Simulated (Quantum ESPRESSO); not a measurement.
# CsCdF3 (Pm-3m): cell and dielectric tensors by ph.x

Aim: the relaxed cell of CsCdF3 (Pm-3m) and its electronic and static dielectric tensors, which screen a charged defect from its periodic copies.

Main program and level: Quantum ESPRESSO 7.5; Quantum ESPRESSO plane-wave DFT, PBEsol, GBRV 1.5 PBEsol potentials.

**1. Starting point**

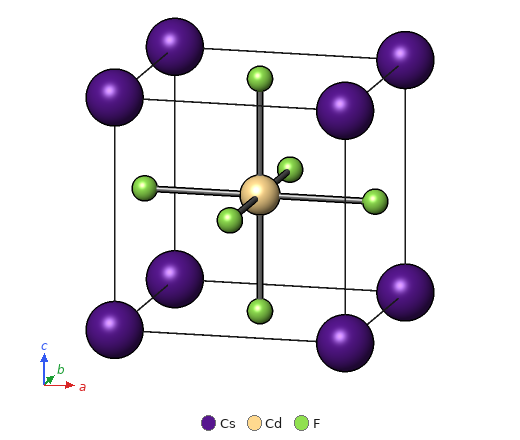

Start, viewed slightly off an axis; caesium purple, cadmium orange, fluorine green. Some periodic images of atoms are drawn too.

**2. Relaxing cell and atoms**

Linear response needs a structure at rest, so cell and atoms are relaxed first, and a last SCF run takes the basis of the final cell.

Contents of pw.in:

```
&CONTROL
  calculation = 'vc-relax'
  prefix = 'pwscf'
  outdir = './tmp'
  pseudo_dir = './pseudo'
  tprnfor = .true.
  tstress = .true.
  disk_io = 'low'
  nstep = 70
  forc_conv_thr = 0.00019
  etot_conv_thr = 0.0001
/
&SYSTEM
  ibrav = 0
  nat = 5
  ntyp = 3
  ecutwfc = 40
  ecutrho = 324
  nbnd = 25
  occupations = 'fixed'
/
&ELECTRONS
  conv_thr = 5d-09
  electron_maxstep = 100
  mixing_beta = 0.5
/
&IONS
  ion_dynamics = 'bfgs'
/
&CELL
  press_conv_thr = 0.3
/
ATOMIC_SPECIES
Cs   132.9055 cs_pbesol_v1.uspp.F.UPF
Cd   112.4140 cd_pbesol_v1.uspp.F.UPF
F     18.9984 f_pbesol_v1.4.uspp.F.UPF
CELL_PARAMETERS angstrom
   4.4868107000    0.0000000000    0.0000000000
   0.0000000000    4.4868107000    0.0000000000
   0.0000000000    0.0000000000    4.4868107000
ATOMIC_POSITIONS crystal
Cs     0.0000000000    0.0000000000    0.0000000000
Cd     0.5000000000    0.5000000000    0.5000000000
F      0.0000000000    0.5000000000    0.5000000000
F      0.5000000000    0.0000000000    0.5000000000
F      0.5000000000    0.5000000000    0.0000000000
K_POINTS automatic
6 6 6 0 0 0
```

On the command line:

```console
OMP_NUM_THREADS=1 mpirun -n 4 pw.x -nk 4 -in pw.in > pw.out
```

The log of the run:

```text
[shortened: banners, details of potentials and solvers, and blank lines are left out]
     Message from routine setup:
     using ibrav=0 with symmetry is DISCOURAGED, use correct ibrav instead
     K-points division:     npool     =       4
     G-vector sticks info
     bravais-lattice index     =            0
     lattice parameter (alat)  =       8.4788  a.u.
     unit-cell volume          =     609.5507 (a.u.)^3
     number of atoms/cell      =            5
     number of atomic types    =            3
     number of electrons       =        42.00
     number of Kohn-Sham states=           25
     kinetic-energy cutoff     =      40.0000  Ry
     charge density cutoff     =     324.0000  Ry
     scf convergence threshold =      5.0E-09
     mixing beta               =       0.5000
     number of iterations used =            8  plain     mixing
     energy convergence thresh.=      1.0E-04
     force convergence thresh. =      1.9E-04
     press convergence thresh. =      3.0E-01
     Exchange-correlation= SLA  PW   PSX  PSC
                           (   1   4  10   8   0   0   0)
     nstep                     =           70
     crystal axes: (cart. coord. in units of alat)
               a(1) = (   1.000000   0.000000   0.000000 )
               a(2) = (   0.000000   1.000000   0.000000 )
               a(3) = (   0.000000   0.000000   1.000000 )
     PseudoPot. # 1 for Cs read from file:
     cs_pbesol_v1.uspp.F.UPF
     Pseudo is Ultrasoft + core correction, Zval =  9.0
[...]
PseudoPot. # 2 for Cd read from file:
     cd_pbesol_v1.uspp.F.UPF
     Pseudo is Ultrasoft + core correction, Zval = 12.0
[...]
PseudoPot. # 3 for F  read from file:
     f_pbesol_v1.4.uspp.F.UPF
     Pseudo is Ultrasoft, Zval =  7.0
     atomic species   valence    mass     pseudopotential
     Cs                9.00   132.90550     Cs( 1.00)
     Cd               12.00   112.41400     Cd( 1.00)
     F                 7.00    18.99840     F ( 1.00)
     48 Sym. Ops., with inversion, found
     site n.     atom                  positions (alat units)
         1        Cs     tau(   1) = (   0.0000000   0.0000000   0.0000000  )
         2        Cd     tau(   2) = (   0.5000000   0.5000000   0.5000000  )
[...]
number of k points=    20
                       cart. coord. in units 2pi/alat
        k(    1) = (   0.0000000   0.0000000   0.0000000), wk =   0.0092593
        k(    2) = (   0.0000000   0.0000000   0.1666667), wk =   0.0555556
[...]
Dense  grid:    60245 G-vectors     FFT dimensions: (  50,  50,  50)
     Smooth grid:    20815 G-vectors     FFT dimensions: (  36,  36,  36)
     starting charge      41.4622, renormalised to      42.0000
     Self-consistent Calculation
     iteration #  1     ecut=    40.00 Ry     beta= 0.50
     total energy              =    -323.25518481 Ry
     estimated scf accuracy    <       0.27987073 Ry
     iteration #  2     ecut=    40.00 Ry     beta= 0.50
[...]
total energy              =    -323.34176290 Ry
     estimated scf accuracy    <       0.00000033 Ry
     iteration #  8     ecut=    40.00 Ry     beta= 0.50
[...]
k = 0.0000 0.0000 0.0000 (  2553 PWs)   bands (ev):
   -16.4616 -16.1065 -16.1065 -14.0073  -1.1243  -1.1243  -1.1243  -0.9775
    -0.9775  -0.9775  -0.6004  -0.6004   1.2619   1.2619   1.2619   2.5322
[...]
k = 0.0000 0.0000 0.1667 (  2605 PWs)   bands (ev):
   -16.4302 -16.1138 -16.1059 -14.0186  -1.2537  -1.2320  -1.2320  -0.9767
    -0.9134  -0.8388  -0.8388  -0.6002   1.2333   1.2333   1.6319   2.4936
[...]
[... the bands of further k-points are left out ...]
     highest occupied, lowest unoccupied level (ev):     4.0341    7.1644
!    total energy              =    -323.34176298 Ry
     estimated scf accuracy    <          4.4E-09 Ry
[...]
convergence has been achieved in   8 iterations
     Forces acting on atoms (cartesian axes, Ry/au):
     atom    1 type  1   force =     0.00000000    0.00000000    0.00000000
     atom    2 type  2   force =     0.00000000    0.00000000    0.00000000
[...]
Total force =     0.000000     Total SCF correction =     0.000000
          total   stress  (Ry/bohr**3)                   (kbar)     P=      -11.52
  -0.00007829   0.00000000   0.00000000          -11.52        0.00        0.00
   0.00000000  -0.00007829   0.00000000            0.00      -11.52        0.00
[...]
number of scf cycles    =   1
     number of bfgs steps    =   0
     enthalpy           new  =    -323.3417629761 Ry
     new trust radius        =       0.0096649220 bohr
[...]
new unit-cell volume =    605.97844 a.u.^3 (    89.79674 Ang^3 )
[...]
CELL_PARAMETERS (angstrom)
   4.478028543   0.000000000   0.000000000
   0.000000000   4.478028543   0.000000000
[...]
ATOMIC_POSITIONS (crystal)
Cs               0.0000000000        0.0000000000        0.0000000000
Cd               0.5000000000        0.5000000000        0.5000000000
[...]
Self-consistent Calculation
[...]
k = 0.0000 0.0000 0.0000 (  2553 PWs)   bands (ev):
[...]
k = 0.0000 0.0000 0.1675 (  2605 PWs)   bands (ev):
[...]
[... the bands of further k-points are left out ...]
     highest occupied, lowest unoccupied level (ev):     4.2481    7.4041
!    total energy              =    -323.34217404 Ry
[...]
convergence has been achieved in   7 iterations
     Forces acting on atoms (cartesian axes, Ry/au):
[...]
Total force =     0.000000     Total SCF correction =     0.000000
          total   stress  (Ry/bohr**3)                   (kbar)     P=       -1.96
[...]
number of scf cycles    =   3
     number of bfgs steps    =   2
     enthalpy           old  =    -323.3419970130 Ry
     enthalpy           new  =    -323.3421740372 Ry
     CASE: enthalpy          _new < enthalpy          _old
     new trust radius        =       0.0048392905 bohr
[...]
new unit-cell volume =    598.86898 a.u.^3 (    88.74323 Ang^3 )
[...]
CELL_PARAMETERS (angstrom)
[...]
ATOMIC_POSITIONS (crystal)
[...]
Self-consistent Calculation
[...]
End of self-consistent calculation
          k = 0.0000 0.0000 0.0000 (  2517 PWs)   bands (ev):
   -16.3345 -15.9617 -15.9617 -13.7873  -0.9416  -0.9416  -0.9416  -0.7437
    -0.7437  -0.7437  -0.3453  -0.3453   1.4154   1.4154   1.4154   2.6836
[...]
13.9951
          k = 0.0000 0.0000 0.1677 (  2557 PWs)   bands (ev):
   -16.3015 -15.9692 -15.9611 -13.7995  -1.0701  -1.0370  -1.0370  -0.7428
    -0.6925  -0.6149  -0.6149  -0.3451   1.3834   1.3834   1.8186   2.6434
[...]
13.9701
     [... the bands of further k-points are left out ...]
     highest occupied, lowest unoccupied level (ev):     4.2917    7.4529
!    total energy              =    -323.34192141 Ry
[...]
The total energy is the sum of the following terms:
     one-electron contribution =    -117.21020332 Ry
     hartree contribution      =      88.76784107 Ry
     xc contribution           =     -96.95288680 Ry
     ewald contribution        =    -197.94667236 Ry
     convergence has been achieved in  11 iterations
     Forces acting on atoms (cartesian axes, Ry/au):
     atom    1 type  1   force =     0.00000000    0.00000000    0.00000000
     atom    2 type  2   force =     0.00000000    0.00000000    0.00000000
[...]
Total force =     0.000000     Total SCF correction =     0.000000
          total   stress  (Ry/bohr**3)                   (kbar)     P=       -0.83
  -0.00000565   0.00000000   0.00000000           -0.83        0.00        0.00
   0.00000000  -0.00000565   0.00000000            0.00       -0.83        0.00
[...]
JOB DONE.
```

It took 80 s on 4 MPI ranks of AMD EPYC 7571, shared host; peak memory 0.56 GiB.

The volume goes from 90.33 to 88.74 Å³, a change of -1.8 %.

**3. Response to a field and to displacements**

After an SCF run on the relaxed cell, ph.x solves the response to a uniform field (electronic tensor, Born charges) and to each displacement at the zone centre; dynmat.x imposes the sum rule and adds the polar modes' share, which gives the static tensor.

Edit pw.in of step 2 so:

```diff
@@ -1,3 +1,3 @@
 &CONTROL
-  calculation = 'vc-relax'
+  calculation = 'scf'
   prefix = 'pwscf'
@@ -6,7 +6,3 @@
   tprnfor = .true.
-  tstress = .true.
   disk_io = 'low'
-  nstep = 70
-  forc_conv_thr = 0.00019
-  etot_conv_thr = 0.0001
 /
@@ -26,8 +22,2 @@
 /
-&IONS
-  ion_dynamics = 'bfgs'
-/
-&CELL
-  press_conv_thr = 0.3
-/
 ATOMIC_SPECIES
@@ -37,5 +27,5 @@
 CELL_PARAMETERS angstrom
-   4.4868107000    0.0000000000    0.0000000000
-   0.0000000000    4.4868107000    0.0000000000
-   0.0000000000    0.0000000000    4.4868107000
+   4.4604472257    0.0000000000    0.0000000000
+   0.0000000000    4.4604472257    0.0000000000
+   0.0000000000    0.0000000000    4.4604472257
 ATOMIC_POSITIONS crystal
```

Contents of ph.in:

```
dielectric tensors
&INPUTPH
  prefix = 'pwscf'
  outdir = './tmp'
  tr2_ph = 1d-15
  epsil = .true.
  trans = .true.
  fildyn = 'dyn'
  alpha_mix(1) = 0.5
/
0.0 0.0 0.0
```

Contents of dynmat.in:

```
&INPUT
  fildyn = 'dyn'
  asr = 'crystal'
  lperm = .true.
/
```

On the command line:

```console
OMP_NUM_THREADS=1 mpirun -n 4 pw.x -nk 4 -in pw.in > pw.out
OMP_NUM_THREADS=1 mpirun -n 4 ph.x -nk 4 -in ph.in > ph.out
OMP_NUM_THREADS=1 dynmat.x -in dynmat.in > dynmat.out
```

The log of the run:

```text
[shortened: banners, details of potentials and solvers, and blank lines are left out]
[banner, memory and clock lines left out]
     ./tmp/pwscf.save/
     IMPORTANT: XC functional enforced from input :
     Exchange-correlation= PBESOL
                           (   1   4  10   8   0   0   0)
     Any further DFT definition will be discarded
     Please, verify this is what you really want
     G-vector sticks info
     Number and degeneracy of irreps per q-point
       N         xq(1)         xq(2)         xq(3)   N irreps
       1   0.000000000   0.000000000   0.000000000       5
        3   3   3   3   3
     Calculation of q =    0.0000000   0.0000000   0.0000000
     dielectric tensors
     bravais-lattice index     =            0
     lattice parameter (alat)  =       8.4290  a.u.
     unit-cell volume          =     598.8690 (a.u.)^3
     number of atoms/cell      =            5
     number of atomic types    =            3
     kinetic-energy cut-off    =      40.0000  Ry
     charge density cut-off    =     324.0000  Ry
     convergence threshold     =      1.0E-15
     beta                      =       0.5000
     number of iterations used =            4
     Exchange-correlation= PBESOL
                           (   1   4  10   8   0   0   0)
     crystal axes: (cart. coord. in units of alat)
               a(1) = (  1.0000  0.0000  0.0000 )
               a(2) = (  0.0000  1.0000  0.0000 )
               a(3) = (  0.0000  0.0000  1.0000 )
     Atoms inside the unit cell:
     site n.  atom      mass           positions (alat units)
        1  Cs    132.9055   tau(    1) = (    0.00000    0.00000    0.00000  )
        2  Cd    112.4140   tau(    2) = (    0.50000    0.50000    0.50000  )
        3  F      18.9984   tau(    3) = (    0.00000    0.50000    0.50000  )
        4  F      18.9984   tau(    4) = (    0.50000    0.00000    0.50000  )
        5  F      18.9984   tau(    5) = (    0.50000    0.50000    0.00000  )
     Computing dynamical matrix for
                    q = (   0.0000000   0.0000000   0.0000000 )
     49 Sym.Ops. (with q -> -q+G )
     G cutoff =  583.0957  (  58893 G-vectors)     FFT grid: ( 50, 50, 50)
     G cutoff =  287.9485  (  20341 G-vectors)  smooth grid: ( 36, 36, 36)
     number of k points=    20
                       cart. coord. in units 2pi/alat
        k(    1) = (   0.0000000   0.0000000   0.0000000), wk =   0.0092593
[... left out ...]
     PseudoPot. # 1 for Cs read from file:
     cs_pbesol_v1.uspp.F.UPF
     Pseudo is Ultrasoft + core correction, Zval =  9.0
[...]
PseudoPot. # 2 for Cd read from file:
     cd_pbesol_v1.uspp.F.UPF
     Pseudo is Ultrasoft + core correction, Zval = 12.0
[...]
PseudoPot. # 3 for F  read from file:
     f_pbesol_v1.4.uspp.F.UPF
     Pseudo is Ultrasoft, Zval =  7.0
     Mode symmetry, O_h (m-3m)  point group:
     Electric field:
     Dielectric constant
     Born effective charges as d Force / d E
     Atomic displacements:
     There are    5 irreducible representations
     Representation     1      3 modes -  To be done
     Representation     2      3 modes -  To be done
     Representation     3      3 modes -  To be done
[... left out ...]
           atom    3  F     Mean Z*:       -1.26675
      Ex  (       -1.74060        0.00000        0.00000 )
      Ey  (        0.00000       -1.02983        0.00000 )
      Ez  (        0.00000        0.00000       -1.02983 )
           atom    4  F     Mean Z*:       -1.26675
      Ex  (       -1.02983        0.00000        0.00000 )
      Ey  (        0.00000       -1.74060        0.00000 )
      Ez  (        0.00000        0.00000       -1.02983 )
           atom    5  F     Mean Z*:       -1.26675
      Ex  (       -1.02983        0.00000        0.00000 )
      Ey  (        0.00000       -1.02983        0.00000 )
      Ez  (        0.00000        0.00000       -1.74060 )
          Effective charges Sum: Mean:        0.01939
              0.01939        0.00000        0.00000
[... left out ...]
          Effective charges (d Force / dE) in cartesian axis with asr applied:
           atom    1  Cs    Mean Z*:        1.35624
      E*x (        1.35624        0.00000        0.00000 )
      E*y (        0.00000        1.35624        0.00000 )
      E*z (        0.00000        0.00000        1.35624 )
           atom    2  Cd    Mean Z*:        2.45564
      E*x (        2.45564        0.00000        0.00000 )
      E*y (        0.00000        2.45564        0.00000 )
      E*z (        0.00000        0.00000        2.45564 )
           atom    3  F     Mean Z*:       -1.27063
      E*x (       -1.74447        0.00000        0.00000 )
      E*y (        0.00000       -1.03370        0.00000 )
      E*z (        0.00000        0.00000       -1.03370 )
           atom    4  F     Mean Z*:       -1.27063
      E*x (       -1.03370        0.00000        0.00000 )
      E*y (        0.00000       -1.74447        0.00000 )
      E*z (        0.00000        0.00000       -1.03370 )
           atom    5  F     Mean Z*:       -1.27063
      E*x (       -1.03370        0.00000        0.00000 )
      E*y (        0.00000       -1.03370        0.00000 )
      E*z (        0.00000        0.00000       -1.74447 )
     Representation #   1 modes #   1   2   3
     Self-consistent Calculation
[... left out ...]
     Self-consistent Calculation
[... left out ...]
          Dielectric constant in cartesian axis
          (       2.708938469       0.000000000       0.000000000 )
          (       0.000000000       2.708938469       0.000000000 )
          (       0.000000000       0.000000000       2.708938469 )
[... left out ...]
     freq (    1) =       0.349919 [THz] =      11.672036 [cm-1]
     freq (    2) =       0.349919 [THz] =      11.672036 [cm-1]
     freq (    3) =       0.349919 [THz] =      11.672036 [cm-1]
     freq (    4) =       2.298633 [THz] =      76.674135 [cm-1]
     freq (    5) =       2.298633 [THz] =      76.674135 [cm-1]
     freq (    6) =       2.298633 [THz] =      76.674135 [cm-1]
     freq (    7) =       3.423139 [THz] =     114.183627 [cm-1]
     freq (    8) =       3.423139 [THz] =     114.183627 [cm-1]
     freq (    9) =       3.423139 [THz] =     114.183627 [cm-1]
     freq (   10) =       4.089626 [THz] =     136.415226 [cm-1]
     freq (   11) =       4.089626 [THz] =     136.415226 [cm-1]
     freq (   12) =       4.089626 [THz] =     136.415226 [cm-1]
     freq (   13) =      11.360990 [THz] =     378.961820 [cm-1]
     freq (   14) =      11.360990 [THz] =     378.961820 [cm-1]
     freq (   15) =      11.360990 [THz] =     378.961820 [cm-1]
[... left out ...]
     freq (   1-   3) =         11.7  [cm-1]   --> T_1u G_15  G_4- I
     freq (   4-   6) =         76.7  [cm-1]   --> T_1u G_15  G_4- I
     freq (   7-   9) =        114.2  [cm-1]   --> T_2u G_25  G_5-
     freq (  10-  12) =        136.4  [cm-1]   --> T_1u G_15  G_4- I
     freq (  13-  15) =        379.0  [cm-1]   --> T_1u G_15  G_4- I
```

The job ended after 12 min (4 MPI ranks; peak memory 0.59 GiB; 48 min of CPU time).

dynmat.x ends with

```
# mode   [cm-1]    [THz]      IR
    1     -0.00   -0.0000    0.0000
    2     -0.00   -0.0000    0.0000
    3      0.00    0.0000    0.0000
    4     76.40    2.2904    0.3482
    5     76.40    2.2904    0.3482
    6     76.40    2.2904    0.3482
    7    114.18    3.4231    0.0000
    8    114.18    3.4231    0.0000
    9    114.18    3.4231    0.0000
   10    134.08    4.0198    3.8363
   11    134.08    4.0198    3.8363
   12    134.08    4.0198    3.8363
   13    379.05   11.3638    3.6631
   14    379.05   11.3638    3.6631
   15    379.05   11.3638    3.6631

Electronic dielectric permittivity tensor (relative, adimensional)
         2.708938    0.000000    0.000000
         0.000000    2.708938    0.000000
         0.000000    0.000000    2.708938

 ... with zone-center polar mode contributions
         9.883846   -0.000000   -0.000000
        -0.000000    9.883846    0.000000
        -0.000000    0.000000    9.883846
```

Electronic dielectric tensor:

```
2.71 0.00 0.00
0.00 2.71 0.00
0.00 0.00 2.71
```

Static dielectric tensor:

```
9.88 0.00 0.00
0.00 9.88 0.00
0.00 0.00 9.88
```

Optical modes at the zone centre without the long-range field (cm⁻¹): 76, 76, 76, 114, 114, 114, 134, 134, 134, 379, 379, 379.

**4. Results**

- electronic dielectric constant, mean: 2.71
- static dielectric constant, mean: 9.88
- lowest optical mode: 76 cm⁻¹
- highest optical mode without the long-range field: 379 cm⁻¹

What this shows: The electrons alone screen by 2.71 on average and the ions raise this to 9.88, so the ions give 73 % of the static constant. All optical modes are real, so the cell is stable against zone-centre distortions; other wavevectors weren't tested. A semilocal functional tends to give too large an electronic constant, the mesh wasn't converged for it, and all is harmonic and at 0 K.

[Logs are printed without paths, hosts, clocks, repeated set-up lines and the standing remarks that a program may print on its own settings, such as how far it seeks lower states.]

[Hosts, paths, dates, database ids (printed as entryN), source tags and the programs' standing remarks are cut or masked in the printed files.]
